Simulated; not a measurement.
**Run report: Si₃NH₆F, single-point calculation**

Si₃NH₆F, computed with RKS r2SCAN/STO-3G.

Some settings of this run were made unusual or wrong on purpose. The geometry comes from this level: PBE0-D4/def2-TZVP.

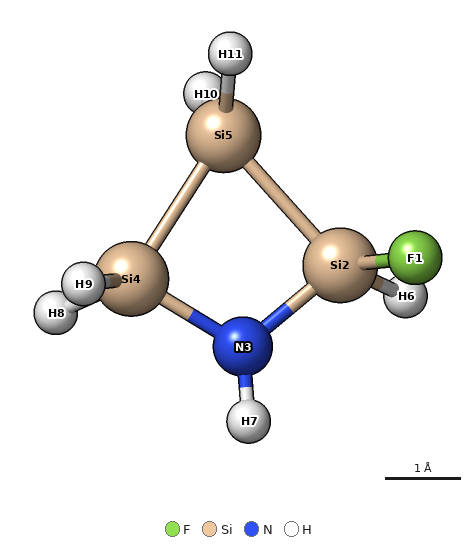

Figure 1. The structure (ball-and-stick view, seen at a tilt; atoms are numbered from 1 in the order of the input). Bond lengths as drawn: F–Si 1.61 Å, H–N 1.01 Å, H–Si 1.48 to 1.49 Å, N–Si 1.72 to 1.75 Å and Si–Si 2.34 to 2.35 Å.

**Input**
```yaml
crystal:
  periodic: [false, false, false]
  atoms:
    - {symbol: F, position_ang: [-1.550288, 1.242050, 1.763234]}
    - {symbol: Si, position_ang: [-1.291956, 0.476973, 0.376018]}
    - {symbol: N, position_ang: [-0.023874, 1.184802, -0.546252]}
    - {symbol: Si, position_ang: [1.333026, 0.082705, -0.601210]}
    - {symbol: Si, position_ang: [0.005695, -1.466191, 0.556758]}
    - {symbol: H, position_ang: [-2.609354, 0.517028, -0.308195]}
    - {symbol: H, position_ang: [-0.050040, 2.094151, -0.983877]}
    - {symbol: H, position_ang: [1.721704, -0.269105, -1.995485]}
    - {symbol: H, position_ang: [2.550818, 0.607144, 0.078310]}
    - {symbol: H, position_ang: [-0.447128, -2.639064, -0.235383]}
    - {symbol: H, position_ang: [0.426697, -1.887692, 1.916683]}
basis:
  gaussian: {orbitals: STO-3G, final_grid: {core_spheres: 1, valence_spheres: 1, degree: 5}}
hamiltonian: {xc: {name: r2SCAN}}
```

Hardware: 4 threads of Arm Neoverse V2, 23 GiB of memory available, shared host.

Command:
```bash
dft run in.yaml --threads 4 --pin off --events-out ev --progress --plain --max-ram 10444MiB
```

**What the program printed**
```
Functional definition: r2SCAN
  name "r2SCAN"
  cite "Furness, Kaplan, Ning, Perdew & Sun, J. Phys. Chem. Lett. 11, 8208 (2020) doi:10.1021/acs.jpclett.0c02405"
  cite "Furness, Kaplan, Ning, Perdew & Sun, J. Phys. Chem. Lett. 11, 9248 (2020) doi:10.1021/acs.jpclett.0c03077"
  parent r2scan
  parameter k0 = 0.174
  parameter k1 = 0.065
  parameter a1 = 4.9479
  exchange = r2scan_x(k0 = k0, k1 = k1, a1 = a1)
  correlation = r2scan_c
510 factors; integrals over basis functions are off by at most 3.1e-5 eV
mean field evaluation 1: about -27598.9225 eV, gradient 3.3e1 eV
mean field evaluation 2: about -27596.1015 eV, gradient 4.6e1 eV
mean field evaluation 4: about -27602.4664 eV, gradient 1.4e0 eV
mean field evaluation 8: about -27531.2766 eV, gradient 9.5e0 eV
mean field evaluation 16: about -27531.6610 eV, gradient 6.2e-5 eV
mean field -27531.66100926 eV, -1011.7698804603 hartree, gradient 6.2e-5 eV, S^2 0.000000; 0 other end points of the search recorded, 0 dependent functions left out
reference -27531.66101065 eV, -1011.7698805115 hartree; 32, 32 occupied and 11, 11 virtual orbitals, 510 factors
Total energy: -27531.66101065 eV, -1011.7698805115 hartree
```

**What the run reported**

| quantity | value |
| --- | --- |
| outcome | converged |
| total energy | −27531.6610 eV |
| SCF solution under orbital rotations | stable |
| peak memory | 0.07 GiB |

A setting was made wrong on purpose: grid. The run converged all the same; its numbers are those of the faulty input and shouldn't be used.

Timing: the run behind this (11 atoms in its input) took 0.45 s of wall time on 4 threads of Arm Neoverse V2. The machine was shared with other jobs. The program was a development build.
